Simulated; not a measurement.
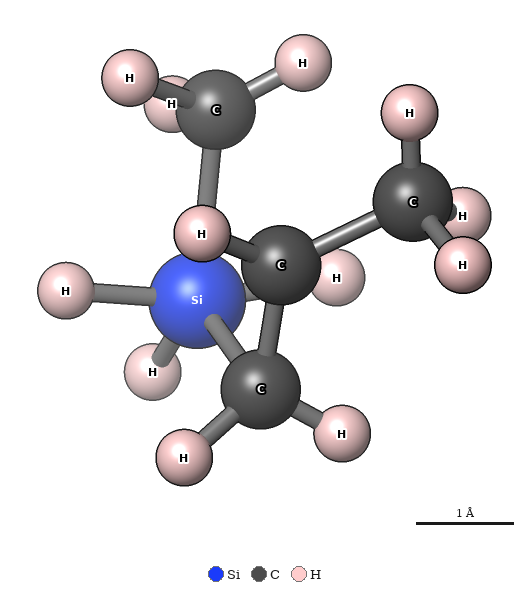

Figure 1. The structure as given in the input (ball-and-stick view, seen at a tilt). Bond lengths as drawn: C–C 1.38 to 1.52 Å, C–H 0.98 to 1.30 Å, C–Si 2.00 to 2.08 Å and H–Si 1.47 to 1.56 Å.

**Run report: C4H12Si, saddle-point search (part 1 of 2)**

The run: saddle-point search of C4H12Si. Method and program: RKS PBE0-D4/def2-SVP.

Input file
```yaml
crystal:
  periodic: [false, false, false]
  atoms:
    - {symbol: Si, position_ang: [-0.303175, -0.923441, 1.193133]}
    - {symbol: C, position_ang: [0.652759, 0.922321, 1.156482]}
    - {symbol: H, position_ang: [1.049757, -1.470591, 1.373812]}
    - {symbol: H, position_ang: [-0.936743, -1.859289, 2.265695]}
    - {symbol: H, position_ang: [-1.559217, -0.046100, 1.020004]}
    - {symbol: C, position_ang: [-0.270626, -1.338787, -0.760166]}
    - {symbol: C, position_ang: [0.312777, -0.090055, -0.862525]}
    - {symbol: C, position_ang: [-0.395504, 1.150828, -1.380873]}
    - {symbol: H, position_ang: [0.476782, 0.710254, 2.214606]}
    - {symbol: H, position_ang: [0.193570, 1.788949, 0.836054]}
    - {symbol: H, position_ang: [1.926563, 0.824735, 0.901084]}
    - {symbol: H, position_ang: [-1.193917, -1.342037, -1.099926]}
    - {symbol: H, position_ang: [0.258489, -2.323001, -0.935182]}
    - {symbol: H, position_ang: [1.443793, -0.164399, -1.008662]}
    - {symbol: H, position_ang: [0.167067, 1.954845, -1.380933]}
    - {symbol: H, position_ang: [-0.580973, 0.866800, -2.526800]}
    - {symbol: H, position_ang: [-1.310766, 1.231832, -0.918488]}
basis:
  gaussian: {orbitals: def2-SVP}
hamiltonian: {xc: pbe0, dispersion: d4}
saddle:
  f_tol: 0.05
  max_steps: 40
  mode_guess:
    - [-0.1870, -0.3388, 0.0258]
    - [0.0551, 0.0521, -0.3683]
    - [-0.0898, 0.1194, 0.1616]
    - [-0.1380, -0.2738, -0.0013]
    - [0.1317, -0.0029, 0.1954]
    - [-0.0155, 0.0130, 0.2010]
    - [0.0691, 0.1934, 0.3946]
    - [0.0166, 0.0171, 0.0368]
    - [-0.0925, -0.1907, -0.3661]
    - [0.0608, 0.1174, -0.1023]
    - [0.0921, 0.1145, -0.0868]
    - [0.0593, 0.0593, -0.0229]
    - [0.0040, 0.0818, -0.0455]
    - [0.0000, 0.0185, -0.0272]
    - [-0.0242, 0.0457, -0.0271]
    - [0.0605, -0.0689, 0.0471]
    - [-0.0023, 0.0428, -0.0147]
```

Machine: 8 threads of Arm Neoverse V1, 23 GiB of memory available, shared host.

Launch command:
```bash
dft run in.yaml --threads 8 --pin off --events-out ev --progress --plain --max-ram 19148MiB
```

What the program printed
```
Functional definition: PBE0
  name "PBE0"
  cite "Adamo & Barone, J. Chem. Phys. 110, 6158 (1999) doi:10.1063/1.478522"
  cite "Perdew, Burke & Ernzerhof, Phys. Rev. Lett. 77, 3865 (1996) doi:10.1103/PhysRevLett.77.3865"
  parent pbe
  parameter a = 0.25
  parameter kappa = 0.804
  parameter beta = 0.06672455060314922
  exchange = (1 - a)*pbe_x(kappa = kappa, mu = beta*pi^2/3) + a*exact_x
  correlation = pbe_c(beta = beta)
1497 factors; integrals over basis functions are off by at most 4.4e-4 eV
mean field evaluation 1: about -12193.8395 eV, gradient 5.5e1 eV
mean field evaluation 2: about -12190.9626 eV, gradient 6.3e1 eV
mean field evaluation 4: about -12201.6232 eV, gradient 3.2e0 eV
mean field evaluation 8: about -12201.6695 eV, gradient 1.6e-1 eV
mean field evaluation 16: about -12201.6696 eV, gradient 4.6e-5 eV
mean field -12201.66956713 eV, -448.4030860035 hartree, gradient 4.6e-5 eV, S^2 0.000000; 0 other end points of the search recorded, 0 dependent functions left out
the calculation of the forces begins
reference -12201.66959788 eV, -448.4030871334 hartree; 25, 25 occupied and 109, 109 virtual orbitals, 1497 factors
these checks for a lower state are left out or cut short: stability, starts, cluster_reference, orbital_swaps, neighbouring_geometries, increment
1497 factors; integrals over basis functions are off by at most 4.4e-4 eV
mean field -12201.67052817 eV, -448.4031213211 hartree, gradient 1.4e-6 eV, S^2 0.000000; 0 other end points of the search recorded, 0 dependent functions left out
[... from here on the field's lines of each further geometry are left out, up to the last ...]
saddle step   1: F+E_penalty+E_count = -12202.00068164 eV  max|allowed force component| = 6.962e0 eV/Å  curvature = -4.6605 eV/Å²  mode residual = 4.38e0 eV/Å²  Δτ_max = 0.0000 Å  (1 rotations, 3 force calls, 57 SCF iters)  cluster: 3 rotations left out, max|force component along them| = 4.924e-8 eV/Å
saddle step   2: F+E_penalty+E_count = -12203.57397288 eV  max|allowed force component| = 2.691e0 eV/Å  curvature = -4.6759 eV/Å²  mode residual = 2.29e0 eV/Å²  Δτ_max = 0.2000 Å  (1 rotations, 3 force calls, 60 SCF iters)  cluster: 3 rotations left out, max|force component along them| = 3.007e-8 eV/Å
saddle step   3: F+E_penalty+E_count = -12203.79173816 eV  max|allowed force component| = 8.842e-1 eV/Å  curvature = -5.0975 eV/Å²  mode residual = 1.62e0 eV/Å²  Δτ_max = 0.0788 Å  (1 rotations, 3 force calls, 58 SCF iters)  cluster: 3 rotations left out, max|force component along them| = 2.616e-8 eV/Å
saddle step   4: F+E_penalty+E_count = -12203.83009584 eV  max|allowed force component| = 3.201e-1 eV/Å  curvature = -5.1120 eV/Å²  mode residual = 1.09e0 eV/Å²  Δτ_max = 0.0304 Å  (1 rotations, 3 force calls, 60 SCF iters)  cluster: 3 rotations left out, max|force component along them| = 2.109e-8 eV/Å
saddle step   5: F+E_penalty+E_count = -12203.83784926 eV  max|allowed force component| = 1.533e-1 eV/Å  curvature = -5.2165 eV/Å²  mode residual = 1.11e0 eV/Å²  Δτ_max = 0.0243 Å  (1 rotations, 3 force calls, 60 SCF iters)  cluster: 3 rotations left out, max|force component along them| = 2.169e-8 eV/Å
saddle step   6: F+E_penalty+E_count = -12203.83893349 eV  max|allowed force component| = 1.507e-1 eV/Å  curvature = -5.3115 eV/Å²  mode residual = 6.21e-1 eV/Å²  Δτ_max = 0.0128 Å  (1 rotations, 3 force calls, 60 SCF iters)  cluster: 3 rotations left out, max|force component along them| = 2.107e-8 eV/Å
saddle step   7: F+E_penalty+E_count = -12203.83924170 eV  max|allowed force component| = 5.267e-2 eV/Å  curvature = -5.3984 eV/Å²  mode residual = 5.85e-1 eV/Å²  Δτ_max = 0.0128 Å  (1 rotations, 3 force calls, 60 SCF iters)  cluster: 3 rotations left out, max|force component along them| = 2.157e-8 eV/Å
saddle step   8: F+E_penalty+E_count = -12203.83990478 eV  max|allowed force component| = 4.690e-2 eV/Å  curvature = -5.4668 eV/Å²  mode residual = 3.06e-1 eV/Å²  Δτ_max = 0.0110 Å  (1 rotations, 6 force calls, 97 SCF iters)  cluster: 3 rotations left out, max|force component along them| = 4.555e-8 eV/Å
saddle step   9: F+E_penalty+E_count = -12203.84055676 eV  max|allowed force component| = 9.006e-3 eV/Å  curvature = -5.4644 eV/Å²  mode residual = 2.71e-1 eV/Å²  Δτ_max = 0.0116 Å  (1 rotations, 6 force calls, 97 SCF iters)  cluster: 3 rotations left out, max|force component along them| = 6.904e-8 eV/Å
saddle step  10: F+E_penalty+E_count = -12203.84075609 eV  max|allowed force component| = 1.031e-2 eV/Å  curvature = -5.4812 eV/Å²  mode residual = 2.06e-1 eV/Å²  Δτ_max = 0.0147 Å  (1 rotations, 12 force calls, 183 SCF iters)  cluster: 3 rotations left out, max|force component along them| = 9.354e-8 eV/Å
saddle search: the force at step 11 is within saddle.f_tol, and the search now checks the order of the point unasked, as it does wherever a lone molecule whose rigid rotations it leaves out would converge (saddle.isolated_cluster): at most 100 rotations across the mode and 202 force calls, two more next to a line or behind a second negative curvature, two more where it reads a positive, two for each turn that reads one and six more at each negative that it reads, and up to 22 at one that stands (24 where saddle.amplitude is under 0.005 Å), over each length that the point is read over (saddle.order_check: false declines the check)
saddle search: the rotation starts from a random direction (saddle.seed = 0)
the calculation of the forces begins
reference -12203.51233228 eV, -448.4708063737 hartree; 25, 25 occupied and 109, 109 virtual orbitals, 1497 factors
1497 factors; integrals over basis functions are off by at most 5.2e-4 eV
mean field evaluation 736: about -12193.4085 eV, gradient 6.2e1 eV
mean field -12203.51232798 eV, -448.4708062156 hartree, gradient 8.5e-6 eV, S^2 0.000000; 1 other end points of the search recorded, 0 dependent functions left out
the calculation of the forces begins
reference -12203.51235930 eV, -448.4708073665 hartree; 25, 25 occupied and 109, 109 virtual orbitals, 1497 factors
saddle step  11: F+E_penalty+E_count = -12203.84088131 eV  max|allowed force component| = 3.686e-3 eV/Å  curvature = -5.4406 eV/Å² (error put at 0.0012; -5.4417 at half of saddle.amplitude)  mode residual = 2.18e-1 eV/Å²  Δτ_max = 0.0223 Å  (1 rotations, 74 force calls, 1040 SCF iters)  order check (unasked): unresolved, curvature across the mode = +0.0854 eV/Å² (66 force calls)  cluster: 3 rotations left out, max|force component along them| = 1.885e-8 eV/Å
```

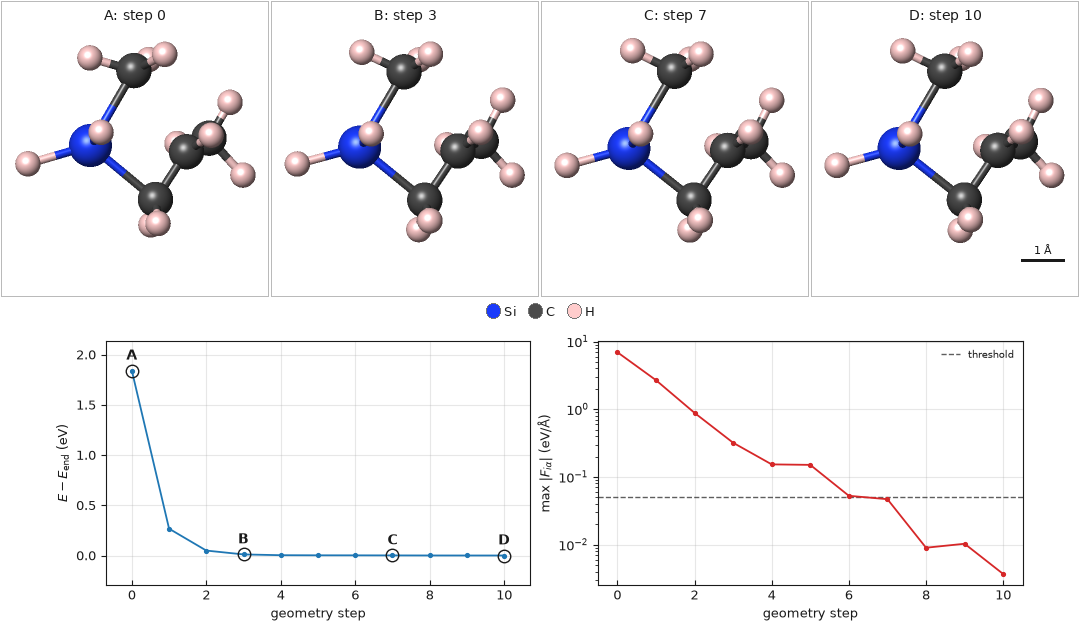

Figure 2. Frames of the saddle-point search (ball-and-stick view, seen at a tilt) above the curves, on which the letters mark them (the first geometry is step 0 here and step 1 in the log).

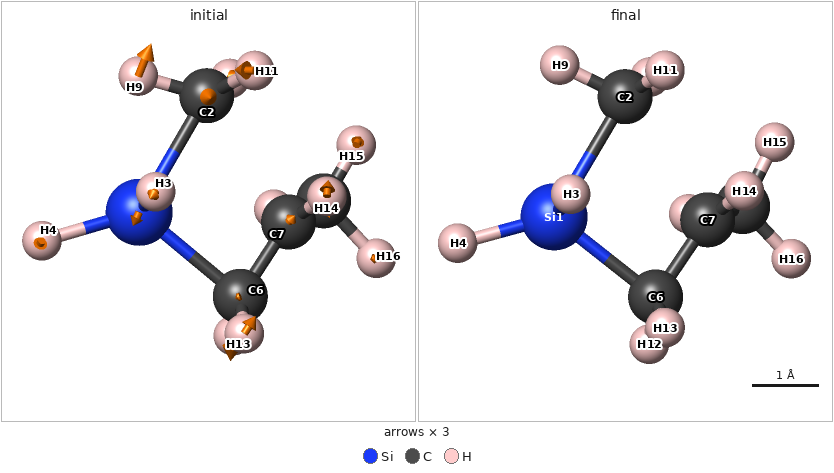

Figure 3. Before (left) and after (right) the saddle-point search, at one scale (ball-and-stick view, seen at a tilt). The orange arrows give the displacements, magnified 3 times. The atom that moves furthest after the best rigid fit is H9 (0.18 Å). Largest moves by element: H 0.18 Å, C 0.11 Å, Si 0.08 Å. Distances before and after: C2–H11 1.303 → 1.098 Å, C6–H12 0.984 → 1.096 Å, C8–H16 1.195 → 1.104 Å, C2–H10 1.032 → 1.097 Å. Among the angles that change: Si1–C2–H9 74.7° → 84.6°, C7–C6–H13 125.3° → 116.6°, H9–C2–H10 113.1° → 105.7°. After 10 geometry steps the energy has fallen by 1.840 eV. Largest force component: 7 eV/Å at the start, 0.0037 eV/Å at the end. (Atoms are counted from 1 in the order of the input.)

```
saddle search: converged; its order check could not tell the order of the point: after 63 rotations it read +0.085 eV/Å² across the mode with a residual of 9.66e-2 eV/Å², and holds the second-lowest curvature to +0.085 eV/Å² at the most. That shows no second curvature under the negative of saddle.curvature_tol, and does not show that there is none
Total energy: -12203.84091263 eV, -448.4828814786 hartree
Atom 0 at    -0.353072    -0.981393     1.183975 Å, force     0.000638    -0.000698    -0.000392 eV/Å
Atom 1 at     0.739569     0.853391     1.148853 Å, force     0.001210     0.002523    -0.001471 eV/Å
Atom 2 at     1.052073    -1.533093     1.387130 Å, force    -0.000854     0.000336    -0.000102 eV/Å
Atom 3 at    -1.010508    -1.854637     2.253941 Å, force    -0.000016     0.000276    -0.000522 eV/Å
Atom 4 at    -1.542285    -0.031129     1.028994 Å, force     0.000328    -0.000210     0.000314 eV/Å
Atom 5 at    -0.292577    -1.350583    -0.744195 Å, force     0.000473     0.000622     0.000735 eV/Å
Atom 6 at     0.363960    -0.073454    -0.868795 Å, force    -0.000637     0.000274    -0.000605 eV/Å
Atom 7 at    -0.388849     1.071869    -1.444236 Å, force    -0.000566    -0.000698    -0.000053 eV/Å
Atom 8 at     0.612177     0.829218     2.248864 Å, force     0.000164     0.000277    -0.000477 eV/Å
Atom 9 at     0.270198     1.787312     0.816685 Å, force     0.001882    -0.003117     0.000945 eV/Å
Atom 10 at     1.823946     0.840302     0.976010 Å, force    -0.003686     0.000366     0.000333 eV/Å
Atom 11 at    -1.303896    -1.408264    -1.162061 Å, force    -0.000187     0.000040    -0.000009 eV/Å
Atom 12 at     0.319076    -2.236201    -0.939615 Å, force    -0.000143     0.000659     0.000062 eV/Å
Atom 13 at     1.451410    -0.077422    -0.979989 Å, force    -0.000634     0.000319     0.000104 eV/Å
Atom 14 at     0.158540     2.022332    -1.384704 Å, force    -0.000474    -0.000909     0.000181 eV/Å
Atom 15 at    -0.608946     0.861680    -2.505253 Å, force     0.000510     0.000182     0.001388 eV/Å
Atom 16 at    -1.360180     1.172937    -0.928292 Å, force     0.001992    -0.000242    -0.000432 eV/Å
Dipole moment:     0.168886     0.298380    -0.519685 e Å
```

Trajectory as extended XYZ (Å, eV, eV/Å), 11 frames, from step=1 to step=11
```
17
Properties=species:S:1:pos:R:3:forces:R:3 step=1 energy=-12202.00068
Si   -0.3032   -0.9234    1.1931   -1.3166  -0.2517  -0.2543
C     0.6528    0.9223    1.1565    5.0055  -3.4859  -0.3792
H     1.0498   -1.4706    1.3738    0.8499  -0.2411   0.0145
H    -0.9367   -1.8593    2.2657    0.0675   0.3186  -0.1425
H    -1.5592   -0.0461    1.0200    0.0460  -0.1505   0.0028
C    -0.2706   -1.3388   -0.7602    3.2542  -2.1838   1.6204
C     0.3128   -0.0901   -0.8625    3.1679   1.8783  -0.6727
C    -0.3955    1.1508   -1.3809   -0.4290  -6.9615  -3.8527
H     0.4768    0.7103    2.2146    0.4996   0.8439   0.7045
H     0.1936    1.7889    0.8361   -1.1155   2.2110  -0.6121
H     1.9266    0.8247    0.9011   -3.8738   0.6247   1.1385
H    -1.1939   -1.3420   -1.0999   -5.2493  -0.3965  -1.6285
H     0.2585   -2.3230   -0.9352   -0.1105   1.3281   0.1447
H     1.4438   -0.1644   -1.0087   -1.3242   0.6291   0.2686
H     0.1671    1.9548   -1.3809    3.0886   4.5873   0.3095
H    -0.5810    0.8668   -2.5268    0.0814   0.7598   2.0815
H    -1.3108    1.2318   -0.9185   -2.6418   0.4903   1.2573
```

The run behind this (17 atoms in its input) took 2.1 min of wall time on 8 threads of Arm Neoverse V1. The machine was shared, so the time is rough. The program was a development build.
